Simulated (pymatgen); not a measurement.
# Replacing Er by Sm in ErBi₂BrO₄: what the powder lines tell

ErBi₂BrO₄, tetragonal, space group P4/mmm (No. 123), with a = 3.860 Å and c = 9.142 Å. Kinematic patterns for neutrons of 2.0775 Å, with 50 % of the Er atoms replaced at random by Sm. Each pattern is scaled to its strongest line.

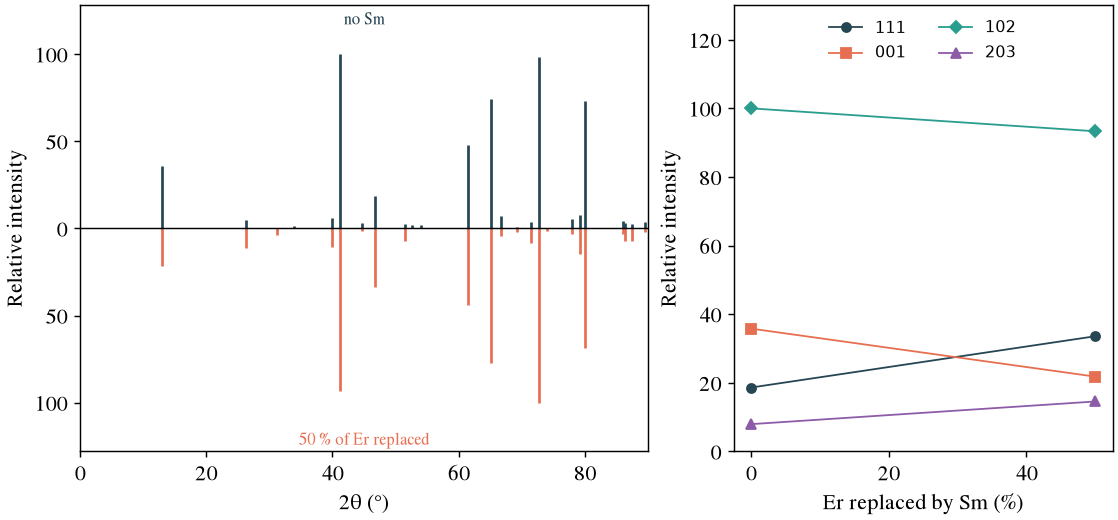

(111) at 46.81° changes most, from 19 % of the strongest line to 34 %. The cell was kept fixed, so the lines stay where they are; in a real solid solution the lattice constants would change too and shift them.

Unless a measurement is named, the values are calculated.

Run times and hardware (pymatgen, neutron powder pattern, ErBi2BrO4): 2 runs, 1.3 to 1.4 s each, on 1 thread of Arm Neoverse V1, shared host.
